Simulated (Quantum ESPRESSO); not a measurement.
**PrTe: parallel and opposed starts**

Wanted: the moments of PrTe and the energy of each order that was tried.

Method: PBE with U = 3.6 eV on Pr f (atomic projectors); plane waves with SSSP 1.3 efficiency PBE potentials, no spin-orbit coupling, in Quantum ESPRESSO 7.5.

## (1) The starting structure

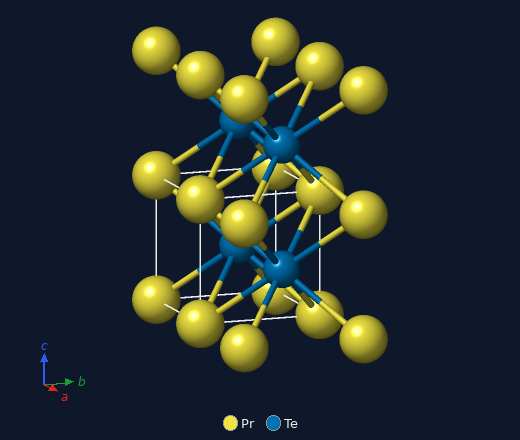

Start, viewed slightly off an axis; praseodymium yellow, tellurium blue. 2×1×2 cells are drawn. Some periodic images of atoms are drawn too.

The cell comes from Materials Project 2023-11-01, a database of computed structures, and need not be the stable phase.

## (2) Run 1, typed as ferro +

The signs are those of the starting moments on the seeded atoms, the atoms that are given a moment.

pw.in

```
&CONTROL
  calculation = 'scf'
  prefix = 'pwscf'
  outdir = './tmp'
  pseudo_dir = './pseudo'
  disk_io = 'nowf'
/
&SYSTEM
  ibrav = 0
  celldm(1) = 8
  nat = 2
  ntyp = 2
  ecutwfc = 50
  ecutrho = 400
  nbnd = 17
  occupations = 'smearing'
  smearing = 'fd'
  degauss = 0.00999582
  nspin = 2
  starting_magnetization(1) = 0.1538
  starting_magnetization(2) = 0
/
&ELECTRONS
  conv_thr = 4d-09
  electron_maxstep = 150
  mixing_beta = 0.3
/
ATOMIC_SPECIES
Pr    140.9077 Pr.paw.z_13.atompaw.wentzcovitch.v1.2.upf
Te    127.6000 Te_pbe_v1.uspp.F.UPF
CELL_PARAMETERS alat
   0.9230291666690    0.0000000000000    0.0000000000000
   0.0000000000000    0.9230291666690    0.0000000000000
   0.0000000000000    0.0000000000000    0.9230291666690
ATOMIC_POSITIONS crystal
Pr      0.0000000000    0.0000000000    0.0000000000
Te      0.5000000000    0.5000000000    0.5000000000
K_POINTS automatic
6 6 6 0 0 0
HUBBARD {atomic}
U Pr-4f 3.6000
```

Run with:

```bash
$ OMP_NUM_THREADS=1 mpirun -n 2 pw.x -nk 2 -in pw.in > pw.out
```

The log of the run:

```text
Program PWSCF v.7.5 starts

     file Pr.paw.z_13.atompaw.wentzcovitch.v1.2.upf: wavefunction(s)  6S 0P 5D 0D 0F renormalized
     Message from routine setup:
     using ibrav=0 with symmetry is DISCOURAGED, use correct ibrav instead

     K-points division:     npool     =       2
     Subspace diagonalization in iterative solution of the eigenvalue problem:

     G-vector sticks info
     --------------------
     sticks:   dense  smooth     PW     G-vecs:    dense   smooth      PW
     Sum        1741     869    261                54435    19309    3239

     Using Slab Decomposition

     bravais-lattice index     =            0
     lattice parameter (alat)  =       8.0000  a.u.
     unit-cell volume          =     402.6394 (a.u.)^3
     number of atoms/cell      =            2
     number of atomic types    =            2
     number of electrons       =        19.00
     number of Kohn-Sham states=           17
     kinetic-energy cutoff     =      50.0000  Ry
     charge density cutoff     =     400.0000  Ry
     scf convergence threshold =      4.0E-09
     mixing beta               =       0.3000
     number of iterations used =            8  plain     mixing
     Exchange-correlation= SLA  PW   PBE  PBE
                           (   1   4   3   4   0   0   0)
     Hubbard projectors: atomic
     Hubbard parameters of DFT+U (Dudarev formulation) in eV:
     U(Pr-4f) =  3.6000

     Internal variables: lda_plus_u =T, lda_plus_u_kind = 0

     Internal variables: orbital_resolved =F, hub_pot_fix =F, apply_U = F

     celldm(1)=   8.000000  celldm(2)=   0.000000  celldm(3)=   0.000000
     celldm(4)=   0.000000  celldm(5)=   0.000000  celldm(6)=   0.000000

     crystal axes: (cart. coord. in units of alat)
               a(1) = (   0.923029   0.000000   0.000000 )
               a(2) = (   0.000000   0.923029   0.000000 )
               a(3) = (   0.000000   0.000000   0.923029 )

     reciprocal axes: (cart. coord. in units 2 pi/alat)
               b(1) = (  1.083389  0.000000  0.000000 )
               b(2) = (  0.000000  1.083389  0.000000 )
               b(3) = (  0.000000  0.000000  1.083389 )

     PseudoPot. # 1 for Pr read from file:
     Pr.paw.z_13.atompaw.wentzcovitch.v1.2.upf
     Pseudo is Projector augmented-wave + core cor, Zval = 13.0
     Generated using ATOMPAW code
     Shape of augmentation charge: BESSEL
     Using radial grid of 1103 points,  8 beta functions with:
                l(1) =   0
                l(2) =   0
                l(3) =   1
                l(4) =   1
                l(5) =   2
                l(6) =   2
                l(7) =   3
                l(8) =   3
     Q(r) pseudized with 0 coefficients

     PseudoPot. # 2 for Te read from file:
     Te_pbe_v1.uspp.F.UPF
     Pseudo is Ultrasoft + core correction, Zval =  6.0
     Generated by new atomic code, or converted to UPF format
     Using radial grid of  891 points,  5 beta functions with:
                l(1) =   0
                l(2) =   0
                l(3) =   1
                l(4) =   1
                l(5) =   2
     Q(r) pseudized with  6 coefficients,  rinner =    1.800   1.800   1.800
                                                       1.800   1.800

     atomic species   valence    mass     pseudopotential
     Pr               13.00   140.90770     Pr( 1.00)
     Te                6.00   127.60000     Te( 1.00)

     Starting magnetic structure
     atomic species   magnetization
     Pr              0.154
     Te              0.000

     48 Sym. Ops., with inversion, found

   Cartesian axes

     site n.     atom                  positions (alat units)
         1        Pr     tau(   1) = (   0.0000000   0.0000000   0.0000000  )
         2        Te     tau(   2) = (   0.4615146   0.4615146   0.4615146  )

     number of k points=    20  Fermi-Dirac smearing, width (Ry)=  0.0100
                       cart. coord. in units 2pi/alat
        k(    1) = (   0.0000000   0.0000000   0.0000000), wk =   0.0046296
        k(    2) = (   0.0000000   0.0000000   0.1805649), wk =   0.0277778
        k(    3) = (   0.0000000   0.0000000   0.3611298), wk =   0.0277778
        k(    4) = (   0.0000000   0.0000000  -0.5416947), wk =   0.0138889
        k(    5) = (   0.0000000   0.1805649   0.1805649), wk =   0.0555556
        [... 15 further k-points ...]

     Dense  grid:    54435 G-vectors     FFT dimensions: (  48,  48,  48)

     Smooth grid:    19309 G-vectors     FFT dimensions: (  36,  36,  36)

     Generating pointlists ...
     new r_m :   0.3297 (alat units)  2.6379 (a.u.) for type    1
     new r_m :   0.3297 (alat units)  2.6379 (a.u.) for type    2

     Initial potential from superposition of free atoms

     starting charge      18.9924, renormalised to      19.0000

     STARTING HUBBARD OCCUPATIONS:

     =================== HUBBARD OCCUPATIONS ===================
     ------------------------ ATOM    1 ------------------------
     Tr[ns(  1)] (up, down, total) =   2.00000  0.00000  2.00000
     Atomic magnetic moment for atom   1 =   2.00000
     [... lines left out ...]
     Number of occupied Hubbard levels =    2.0000

     Atomic wfc used for Hubbard projectors are NOT orthogonalized

     Starting wfcs are   36 randomized atomic wfcs
     Checking if some PAW data can be deallocated...

     Self-consistent Calculation

     iteration #  1     ecut=    50.00 Ry     beta= 0.30
     Davidson diagonalization with overlap
     ethr =  1.00E-02,  avg # of iterations =  2.0

     =================== HUBBARD OCCUPATIONS ===================
     ------------------------ ATOM    1 ------------------------
     Tr[ns(  1)] (up, down, total) =   2.49085  0.05800  2.54885
     Atomic magnetic moment for atom   1 =   2.43285
     [... lines left out ...]
     Number of occupied Hubbard levels =    2.5488

     Threshold (ethr) on eigenvalues was too large:
     Diagonalizing with lowered threshold

     Davidson diagonalization with overlap
     ethr =  5.36E-04,  avg # of iterations =  3.0

     total energy              =    -534.80683151 Ry
     estimated scf accuracy    <       0.09010116 Ry

     total magnetization       =     2.80 Bohr mag/cell
     absolute magnetization    =     2.93 Bohr mag/cell

     iteration #  2     ecut=    50.00 Ry     beta= 0.30
     Davidson diagonalization with overlap
     ethr =  4.74E-04,  avg # of iterations =  2.1

     total energy              =    -534.82709084 Ry
     estimated scf accuracy    <       0.12423896 Ry

     total magnetization       =     2.29 Bohr mag/cell
     absolute magnetization    =     2.40 Bohr mag/cell

     iteration #  3     ecut=    50.00 Ry     beta= 0.30
     Davidson diagonalization with overlap
     ethr =  4.74E-04,  avg # of iterations =  1.0

     total energy              =    -534.84331514 Ry
     estimated scf accuracy    <       0.11564662 Ry

     total magnetization       =     2.85 Bohr mag/cell
     absolute magnetization    =     2.98 Bohr mag/cell

     [... further iterations left out ...]

     iteration # 24     ecut=    50.00 Ry     beta= 0.30
     Davidson diagonalization with overlap
     ethr =  1.01E-10,  avg # of iterations =  1.1

     total energy              =    -534.85001685 Ry
     estimated scf accuracy    <       0.00000003 Ry

     total magnetization       =     2.89 Bohr mag/cell
     absolute magnetization    =     3.02 Bohr mag/cell

     iteration # 25     ecut=    50.00 Ry     beta= 0.30
     Davidson diagonalization with overlap
     ethr =  1.01E-10,  avg # of iterations =  1.6

     total energy              =    -534.85001685 Ry
     estimated scf accuracy    <       0.00000001 Ry

     total magnetization       =     2.89 Bohr mag/cell
     absolute magnetization    =     3.02 Bohr mag/cell

     iteration # 26     ecut=    50.00 Ry     beta= 0.30
     Davidson diagonalization with overlap
     ethr =  7.89E-11,  avg # of iterations =  2.4

     total energy              =    -534.85001685 Ry
     estimated scf accuracy    <          4.9E-09 Ry

     total magnetization       =     2.89 Bohr mag/cell
     absolute magnetization    =     3.02 Bohr mag/cell

     iteration # 27     ecut=    50.00 Ry     beta= 0.30
     Davidson diagonalization with overlap
     ethr =  2.59E-11,  avg # of iterations =  2.7

     Magnetic moment per site  (integrated on atomic sphere of radius R)
     atom   1 (R=0.330)  charge= 10.9365  magn=  2.5442
     atom   2 (R=0.330)  charge=  4.9367  magn= -0.0584

     End of self-consistent calculation

     =================== HUBBARD OCCUPATIONS ===================
     ------------------------ ATOM    1 ------------------------
     Tr[ns(  1)] (up, down, total) =   2.32571  0.04546  2.37117
     Atomic magnetic moment for atom   1 =   2.28026
     [... lines left out ...]
     Number of occupied Hubbard levels =    2.3712

     [... lines left out ...]
     the Fermi energy is    11.1399 ev

!    total energy              =    -534.85001685 Ry
     estimated scf accuracy    <          2.8E-09 Ry
     smearing contrib. (-TS)   =      -0.03742144 Ry
     internal energy E=F+TS    =    -534.81259541 Ry

     The total energy is F=E-TS. E is the sum of the following terms:
     one-electron contribution =     -12.43931859 Ry
     hartree contribution      =      19.32709609 Ry
     xc contribution           =     -26.71295710 Ry
     ewald contribution        =     -95.71040929 Ry
     Hubbard energy            =       0.19690522 Ry
     one-center paw contrib.   =    -419.47391174 Ry

     total magnetization       =     2.89 Bohr mag/cell
     absolute magnetization    =     3.02 Bohr mag/cell

     convergence has been achieved in  27 iterations

=------------------------------------------------------------------------------=
   JOB DONE.
=------------------------------------------------------------------------------=
```

The job ended after 79 s (2 MPI ranks of Arm Neoverse V2, shared host; peak memory 0.67 GiB).

Spin moment in the atom's sphere by atom:

```csv
atom,spin moment in the atom's sphere (μB)
Pr1,2.54
Te2,-0.06
```

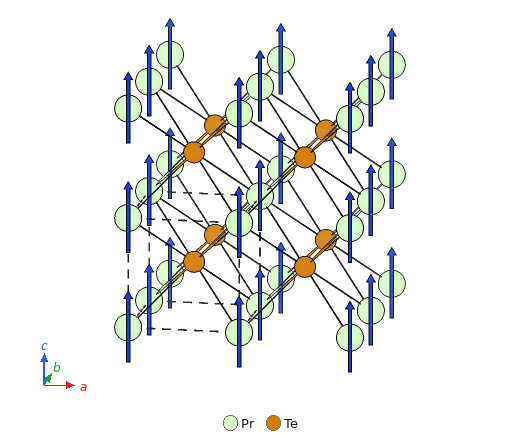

Spin moment in the atom's sphere as arrows, the longest 2.54 μB. Up and down stand for the sign. Arrows give size and sign along the axis of quantisation, drawn up and down the page. 2×2×2 cells are drawn. Some periodic images of atoms are drawn too.

This step gave:

```yaml
smearing_term_ts: 0.5091 eV
magnetization: 2.889 μB
absolute_magnetization: 3.022 μB
final_state: ferromagnetic
```

(Continued in part 2 of 3.)

[Logs and program files are shortened in this print: banners, set-up blocks, solver, clock and traceback lines can be left out without a mark of their own.]

[Logs are printed without paths, hosts, clocks, repeated set-up lines and the standing remarks that a program may print on its own settings, such as how far it seeks lower states.]

[Hosts, paths, dates, database ids (printed as entryN), source tags and the programs' standing remarks are cut or masked in the printed files.]

[Where a cell is said to come from a database of computed structures, the database is the Materials Project.]
